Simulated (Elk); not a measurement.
System: Ba, space group Im-3m (No. 229).

Structure:
```xyz
1
Lattice="-2.5065 2.5065 2.5065 2.5065 -2.5065 2.5065 2.5065 2.5065 -2.5065" Properties=species:S:1:pos:R:3 pbc="T T T"
Ba    0.0000    0.0000    0.0000
```

How it was computed, with Elk 11.2.3 (patched build): all-electron LAPW DFT, no spin polarisation; energies at scaled volumes of the given cell, shape and fractions fixed, counted from the fit's minimum, third-order Birch-Murnaghan fit. Level: PBE.

k mesh 8×8×8; occupations Fermi–Dirac; smearing width 0.05 eV; potentials APW+lo converged; program settings rgkmax 10.

Predict the energy against volume. The volume takes the values 59.21, 60.47, 61.73, 62.99, 64.25, 65.51, 66.77 Å³/atom.

A third-order Birch–Murnaghan fit gives V0 = 62.94 Å³/atom, B0 = 9 GPa and B′ = 3.2. The energy is 6.74 meV/atom at volume 59.21 Å³/atom and 6.03 meV/atom at 66.77 Å³/atom; the lowest computed point is at volume 62.99 Å³/atom (0.00 meV/atom), and no other minimum shows.

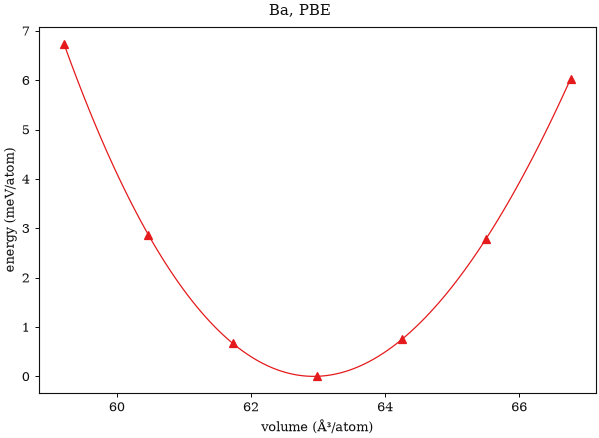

Timing: the PBE equation of state behind this took 89 s of wall time on 4 threads of Arm Neoverse V2. Launch command: `OMP_NUM_THREADS=4 elk`. The host was shared with other jobs.
